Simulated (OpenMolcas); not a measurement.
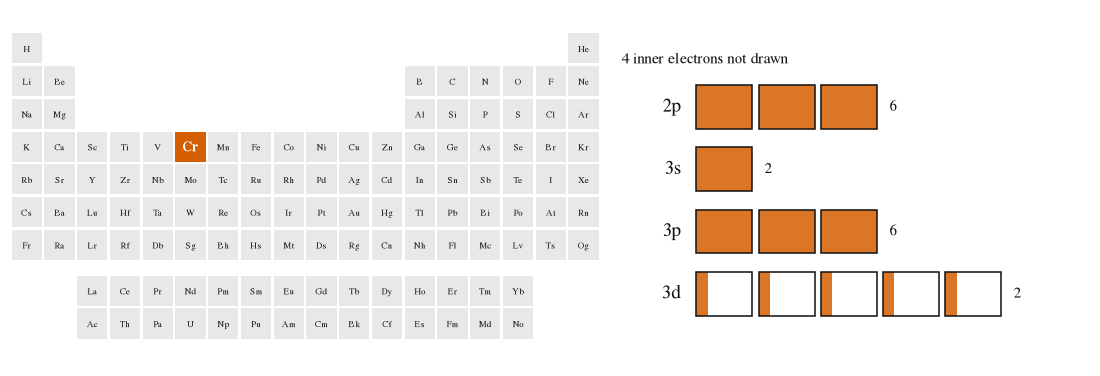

**Figure 1.** Left, the place of chromium in the periodic table; right, the outer shells of the leading configuration of the lowest level: a box for each of the 2l + 1 orbitals, shaded by the share of the shell that is filled, with the electron count at the right.

## Multiconfigurational calculation for Cr⁴⁺

Cr⁴⁺, among 6 point charges of −2.2 e at 1.81 Å, octahedron (Oh), whose field is part of the energies. Computed at this level: state-averaged CASSCF, active space 2 electrons in the shell 3d, basis ANO-RCC-VTZP, DKH2 scalar Hamiltonian, spin-orbit coupling by RASSI with atomic mean-field integrals (OpenMolcas).

The input:
```
&GATEWAY
Coord
1

Cr 0.0 0.0 0.0
Basis=ANO-RCC-VTZP
Group=XYZ
NoMove
AngMom=0.0 0.0 0.0
AMFI
XField
3 Angstrom 0
1.810000 0.000000 0.000000 -2.200000
0.000000 1.810000 0.000000 -2.200000
0.000000 0.000000 1.810000 -2.200000
&SEWARD
&RASSCF
FileOrb=start.orb
Symmetry=1
Spin=3
nActEl=2 0 0
Inactive=3 6
Ras2=5 0
CIRoot=10 10 1
SDav=10
CIMx=300
Iter=120 100
PrWF=0.3
OrbListing=Nothing
MaxOrb=0
>>> COPY $Project.JobIph JOB001
&RASSCF
FileOrb=start.orb
Symmetry=1
Spin=1
nActEl=2 0 0
Inactive=3 6
Ras2=5 0
CIRoot=15 15 1
SDav=15
CIMx=300
Iter=120 100
PrWF=0.3
OrbListing=Nothing
MaxOrb=0
>>> COPY $Project.JobIph JOB002
&RASSI
NrOfJobIphs=2 10 15
1 2 3 4 5 6 7 8 9 10
1 2 3 4 5 6 7 8 9 10 11 12 13 14 15
IphNames
JOB001
JOB002
EJob
SpinOrbit
DIPRint=1.0
SOCoupling=1000.0
Subsets=2
Property=9
'ANGMOM' 1 'ANGMOM' 2 'ANGMOM' 3 'MLTPL  1' 1 'MLTPL  1' 2 'MLTPL  1' 3
'AMFI' 1 'AMFI' 2 'AMFI' 3
SOProperty=3
'ANGMOM' 1 'ANGMOM' 2 'ANGMOM' 3
```

The file start.orb holds starting orbitals from an earlier step. A driver script formed the levels outside the program, from RASSI's spin-orbit matrix and the active-space energies, averaged over the components of each term or state.

Launched with:
```bash
OMP_NUM_THREADS=1 MOLCAS_MEM=1689 MOLCAS_PROJECT=a pymolcas a.inp > a.log  # once for each step of the input, in one work folder
```

Log (extracts):
```
--- SEWARD ---
Basis set label: CR.ANO-RCC...6S5P3D2F1G.

      Electronic valence basis set:
      ------------------
      Associated Effective Charge  24.000000 au
      Associated Actual Charge     24.000000 au
      Nuclear Model: Point charge

      Shell  nPrim  nBasis  Cartesian Spherical Contaminant
         s      21       6        X
         p      15       5        X
         d      10       3                 X
         f       6       2                 X
         g       4       1                 X
                  Relativistic Douglas-Kroll-Hess integrals:
                    - DKH order of Hamiltonian: 2
                    - DKH order of Properties : 0
                  Atomic mean-field integrals
--- RASSCF ---
Wave function specifications:
      -----------------------------

      Number of closed shell electrons          18
      Number of electrons in active shells       2
      Max number of holes in RAS1 space          0
      Max nr of electrons in RAS3 space          0
      Number of inactive orbitals                9
      Number of active orbitals                  5
      Number of secondary orbitals              45
      Spin quantum number                      1.0
      State symmetry                             1
Orbital specifications:
      -----------------------

      Symmetry species                           1   2
                                                ag  au
      Frozen orbitals                            0   0
      Inactive orbitals                          3   6
      Active orbitals                            5   0
      RAS1 orbitals                              0   0
      RAS2 orbitals                              5   0
      RAS3 orbitals                              0   0
      Secondary orbitals                        22  23
      Deleted orbitals                           0   0
      Number of basis functions                 30  29
      Number of CSFs                            10
      Number of root(s) required                10
      Iter CI   SX   CI       RASSCF       Energy    max ROT     max BLB   max BLB  Level Ln srch  Step   QN
          iter iter root      energy       change     param      element    value   shift minimum  type update
 Nr of preliminary CI iterations:   1
      Total energies have been shifted. Add                -1000.00 au
        1   1   10    0   -60.98109977    0.00E+00  -3.06E-01*   4  10 2 -5.96E-01*  0.02   0.00    SX    NO
        2   1   10    0   -61.40287082   -4.22E-01* -2.48E-02    6  12 2  1.73E-01*  0.29   0.00    SX    NO
        3   1    9    0   -61.41895760   -1.61E-02*  1.18E-02    6  12 2 -2.86E-02*  0.22   0.00    SX    NO
        4   1    9    0   -61.41976595   -8.08E-04* -3.80E-03    5  11 2  9.97E-03*  0.24   0.00    SX    NO
        5   1    8    0   -61.41982557   -5.96E-05*  1.07E-03    5  11 2 -2.38E-03*  0.23   0.78    QN   YES
        6   1    6    0   -61.41983076   -5.19E-06* -4.09E-05    3  10 1  5.20E-05   0.23   1.00    QN   YES
        7   1    5    0   -61.41983076   -6.50E-09  -8.65E-06    3  10 1  1.77E-05   0.23   1.00    QN   YES
      Convergence after  7 iterations
        8   1    5    0   -61.41983076   -2.18E-10  -8.65E-06    3  10 1  7.10E-07   0.23   1.00    QN   YES
      Natural orbitals and occupation numbers for root  1
      sym 1:   0.126480  -0.000000   0.126480   0.873520   0.873520
      Natural orbitals and occupation numbers for root  2
      sym 1:   0.872734   0.872734   0.127266   0.127266  -0.000000
      Natural orbitals and occupation numbers for root  3
      sym 1:   0.127503   0.872497  -0.000000   0.872497   0.127503
::    RASSCF root number  1 Total energy:  -1061.46148178
::    RASSCF root number  2 Total energy:  -1061.46148178
::    RASSCF root number  3 Total energy:  -1061.46148178
::    RASSCF root number  4 Total energy:  -1061.44078162
::    RASSCF root number  5 Total energy:  -1061.44078162
::    RASSCF root number  6 Total energy:  -1061.44078162
::    RASSCF root number  7 Total energy:  -1061.41583748
::    RASSCF root number  8 Total energy:  -1061.35855997
::    RASSCF root number  9 Total energy:  -1061.35855997
::    RASSCF root number 10 Total energy:  -1061.35855997
--- RASSCF ---
Wave function specifications:
      -----------------------------

      Number of closed shell electrons          18
      Number of electrons in active shells       2
      Max number of holes in RAS1 space          0
      Max nr of electrons in RAS3 space          0
      Number of inactive orbitals                9
      Number of active orbitals                  5
      Number of secondary orbitals              45
      Spin quantum number                      0.0
      State symmetry                             1
Orbital specifications:
      -----------------------

      Symmetry species                           1   2
                                                ag  au
      Frozen orbitals                            0   0
      Inactive orbitals                          3   6
      Active orbitals                            5   0
      RAS1 orbitals                              0   0
      RAS2 orbitals                              5   0
      RAS3 orbitals                              0   0
      Secondary orbitals                        22  23
      Deleted orbitals                           0   0
      Number of basis functions                 30  29
      Number of CSFs                            15
      Number of root(s) required                15
      Iter CI   SX   CI       RASSCF       Energy    max ROT     max BLB   max BLB  Level Ln srch  Step   QN
          iter iter root      energy       change     param      element    value   shift minimum  type update
 Nr of preliminary CI iterations:   1
      Total energies have been shifted. Add                -1000.00 au
        1   1    8    0   -61.33563114    0.00E+00   1.54E-02    5  13 1 -7.44E-03*  0.23   0.00    SX    NO
        2   1    9    0   -61.33616842   -5.37E-04*  2.21E-03    6  12 2 -7.05E-03*  0.22   0.00    SX    NO
        3   1    8    0   -61.33619570   -2.73E-05*  9.19E-04    6  12 2  9.04E-04*  0.22   0.00    SX    NO
        4   1    7    0   -61.33619754   -1.84E-06*  1.95E-04    6  12 2 -4.89E-04*  0.22   0.00    SX    NO
        5   1    6    0   -61.33619768   -1.41E-07* -5.17E-05    6  12 2  1.05E-04*  0.22   0.79    QN   YES
        6   1    5    0   -61.33619769   -1.25E-08*  2.51E-06    3  10 1 -6.10E-06   0.22   1.02    QN   YES
        7   1    3    0   -61.33619769   -5.55E-11  -2.15E-07    3  10 1 -1.22E-06   0.22   1.14    QN   YES
      Convergence after  7 iterations
        8   1    3    0   -61.33619769    6.82E-13  -2.15E-07    3  11 1 -4.87E-08   0.22   1.14    QN   YES
      Natural orbitals and occupation numbers for root  1
      sym 1:   0.755479   0.723128   0.000041   0.247813   0.273540
      Natural orbitals and occupation numbers for root  2
      sym 1:   0.263751   0.815476   0.194295   0.726002   0.000475
      Natural orbitals and occupation numbers for root  3
      sym 1:   0.186604   0.000769   0.825706   0.275663   0.711258
::    RASSCF root number  1 Total energy:  -1061.38336164
::    RASSCF root number  2 Total energy:  -1061.38336164
::    RASSCF root number  3 Total energy:  -1061.38336164
::    RASSCF root number  4 Total energy:  -1061.37930558
::    RASSCF root number  5 Total energy:  -1061.37930558
::    RASSCF root number  6 Total energy:  -1061.33913505
::    RASSCF root number  7 Total energy:  -1061.33913505
::    RASSCF root number  8 Total energy:  -1061.33913505
::    RASSCF root number  9 Total energy:  -1061.32892774
::    RASSCF root number 10 Total energy:  -1061.32892774
::    RASSCF root number 11 Total energy:  -1061.32892774
::    RASSCF root number 12 Total energy:  -1061.32831943
::    RASSCF root number 13 Total energy:  -1061.31813578
::    RASSCF root number 14 Total energy:  -1061.31813578
::    RASSCF root number 15 Total energy:  -1061.16548994
--- RASSI ---
SPIN-FREE ENERGIES:
  (Shifted by EMIN (a.u.) =      -1061.4614817849)

 SF State       Relative EMIN(au)   Rel lowest level(eV)    D:o, cm**(-1)      L_eff

     1             0.0000000000        0.0000000000              0.0000         3.0
     2             0.0000000000        0.0000000000              0.0000         3.0
     3             0.0000000000        0.0000000000              0.0000         3.0
     4             0.0207001610        0.5632800763           4543.1602         3.0
     5             0.0207001610        0.5632800763           4543.1602         3.0
     6             0.0207001610        0.5632800763           4543.1602         3.0
     7             0.0456443039        1.2420447843          10017.7668         3.0
    11             0.0781201441        2.1257574141          17145.3898         2.2
    12             0.0781201441        2.1257574141          17145.3898         2.2
    13             0.0781201441        2.1257574141          17145.3898         2.2
    14             0.0821762009        2.2361283440          18035.5914         2.6
    15             0.0821762009        2.2361283440          18035.5914         2.6
    10             0.1029218103        2.8006451337          22588.7264         1.0
     8             0.1029218103        2.8006451337          22588.7264         1.0
     9             0.1029218103        2.8006451337          22588.7264         1.0
    16             0.1223467380        3.3292243430          26852.0052         3.8
    17             0.1223467380        3.3292243430          26852.0052         3.8
    18             0.1223467380        3.3292243430          26852.0052         3.8
    19             0.1325540430        3.6069792614          29092.2497         4.0
    20             0.1325540430        3.6069792614          29092.2497         4.0
    21             0.1325540430        3.6069792614          29092.2497         4.0
    22             0.1331623566        3.6235323180          29225.7591         3.9
    23             0.1433460088        3.9006436114          31460.8124         3.6
    24             0.1433460088        3.9006436114          31460.8124         3.6
    25             0.2959918497        8.0543485485          64962.7021         0.4
     Dipole printing threshold changed to   1.00000000E+00
Eigenvalues of complex Hamiltonian:
   -----------------------------------
  (Shifted by EMIN (a.u.) =      -1061.4614817849)

 SO State       Relative EMIN(au)   Rel lowest level(eV)    D:o, cm**(-1)     J-value

     1            -0.0013991306        0.0000000000              0.0000         2.2
     2            -0.0013991306        0.0000000000              0.0000         1.9
     3            -0.0012072005        0.0052226842             42.1238         2.2
     4            -0.0012072005        0.0052226842             42.1238         2.2
     5            -0.0012072005        0.0052226842             42.1238         2.1
     6             0.0009739468        0.0645747266            520.8303         3.1
     7             0.0009739468        0.0645747266            520.8303         3.1
     8             0.0009739468        0.0645747266            520.8303         2.3
     9             0.0021508152        0.0965989478            779.1231         3.2
    10             0.0199717852        0.5815322459           4690.3739         2.4
    11             0.0202015028        0.5877831787           4740.7911         2.5
    12             0.0202015028        0.5877831787           4740.7911         2.4
    13             0.0202015028        0.5877831787           4740.7911         2.4
    14             0.0211569767        0.6137829487           4950.4933         2.4
    15             0.0211569767        0.6137829487           4950.4933         2.9
    16             0.0211569767        0.6137829487           4950.4933         2.9
    17             0.0213096554        0.6179375484           4984.0024         2.6
    18             0.0213096554        0.6179375484           4984.0024         3.1
    19             0.0457837656        1.2839120123          10355.4487         2.6
    20             0.0457837656        1.2839120123          10355.4487         2.8
    21             0.0457837656        1.2839120123          10355.4487         2.6
    22             0.0780657041        2.1623483113          17440.5153         1.5
    23             0.0780657041        2.1623483113          17440.5153         1.8
    24             0.0780657041        2.1623483113          17440.5153         1.9
    25             0.0820262536        2.2701203524          18309.7554         1.9
    26             0.0820262536        2.2701203524          18309.7554         2.1
    27             0.1014119627        2.7976323709          22564.4268         0.1
    28             0.1022017570        2.8191237695          22737.7666         0.7
    29             0.1022017570        2.8191237695          22737.7666         0.7
    30             0.1022017570        2.8191237695          22737.7666         1.0
    31             0.1037678048        2.8617381012          23081.4744         1.0
    32             0.1037678048        2.8617381012          23081.4744         1.8
    33             0.1037678048        2.8617381012          23081.4744         1.8
    34             0.1038115617        2.8629287858          23091.0779         1.2
    35             0.1038115617        2.8629287858          23091.0779         1.9
    36             0.1223932047        3.3685610511          27169.2772         2.9
    37             0.1223932047        3.3685610511          27169.2772         3.3
    38             0.1223932047        3.3685610511          27169.2772         2.9
    39             0.1325717095        3.6455322749          29403.2007         3.8
    40             0.1325717095        3.6455322749          29403.2007         3.8
    41             0.1325717095        3.6455322749          29403.2007         1.6
Weights of the five most important spin-orbit-free states for each spin-orbit state.

 SO State  Total energy (au)           Spin-free states, spin, and weights
 -------------------------------------------------------------------------------------------------------
    1        -0.001399       3 1.0  0.6571    1 1.0  0.1656    2 1.0  0.1647    6 1.0  0.0060    5 1.0  0.0060
    2        -0.001399       2 1.0  0.4935    1 1.0  0.4927    4 1.0  0.0080    5 1.0  0.0021    6 1.0  0.0020
    3        -0.001207       1 1.0  0.4962    3 1.0  0.4208    2 1.0  0.0781    4 1.0  0.0019    5 1.0  0.0016
    4        -0.001207       3 1.0  0.4972    2 1.0  0.4940    1 1.0  0.0039    4 1.0  0.0022    6 1.0  0.0014
    5        -0.001207       1 1.0  0.4950    2 1.0  0.4230    3 1.0  0.0771    6 1.0  0.0022    5 1.0  0.0020
    6         0.000974       3 1.0  0.4973    2 1.0  0.2910    1 1.0  0.2066    4 1.0  0.0024    6 1.0  0.0013
    7         0.000974       3 1.0  0.4974    1 1.0  0.2911    2 1.0  0.2065    4 1.0  0.0025    5 1.0  0.0013
    8         0.000974       2 1.0  0.4975    1 1.0  0.4972    6 1.0  0.0025    5 1.0  0.0024    3 1.0  0.0003
    9         0.002151       1 1.0  0.3333    2 1.0  0.3333    3 1.0  0.3333   22 0.0  0.0001    9 1.0  0.0000
   10         0.019972       4 1.0  0.3333    5 1.0  0.3333    6 1.0  0.3333    7 1.0  0.0000    3 1.0  0.0000
   11         0.020202       6 1.0  0.4934    5 1.0  0.4920    7 1.0  0.0068    2 1.0  0.0023    1 1.0  0.0023
   12         0.020202       4 1.0  0.4925    6 1.0  0.2889    5 1.0  0.2062    7 1.0  0.0068    3 1.0  0.0023
```

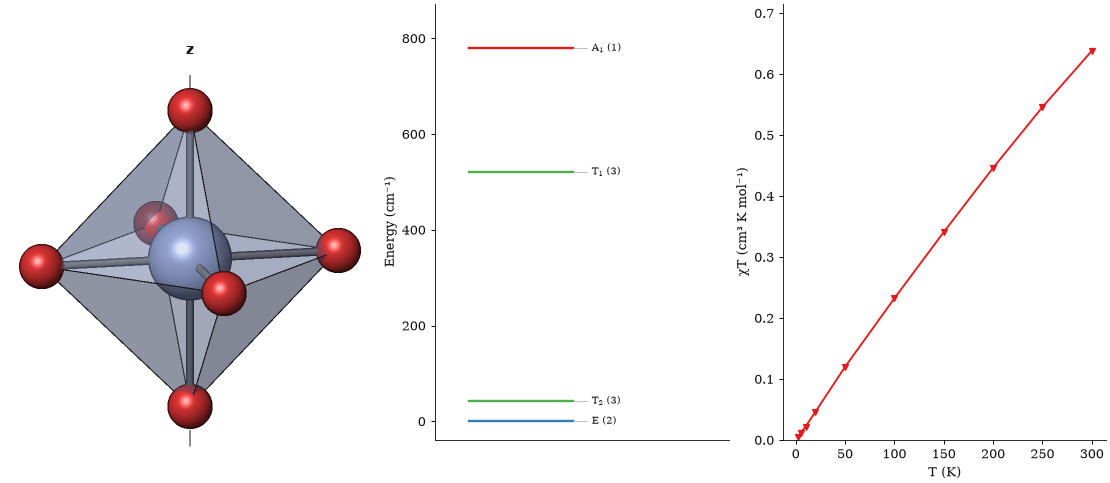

**Figure 2.** Cr⁴⁺ (3d²) among 6 point charges of −2.2 e at 1.81 Å, arranged as: octahedron (Oh), with its levels and susceptibility. Labels give the representation in O, Td, D4 or D3 as the site allows (double group for half-integer spin) where it could be assigned and, in brackets, the degeneracy; spin-free states, where drawn, share the zero of the spin-orbit levels. Powder susceptibility by Van Vleck's formula. The ground level is E, doubly degenerate, 100 % from states of spin multiplicity 3. Its principal g values are all close to zero. The next level lies at 42 cm⁻¹ (T₂). χT is close to 0 cm³ K mol⁻¹ at 2 K and 0.638 at 300 K, an effective moment of 2.26 μB.

Results in brief:

```tsv
quantity	value
outcome	converged
energy of the lowest spin-free term	−1061.46148 hartree
energy of the lowest spin-orbit level	−1061.46288 hartree
largest spread among components of a term	0.0 cm⁻¹
hardware	1 thread of Arm Neoverse V1, 24 GiB of memory available, shared host
wall time	5.5 s
```

Remarks:

Without dynamic correlation the splittings between terms come out too large, often by 20 to 50 %. Limits: point charges lack covalency, field too small at true ligand charges.
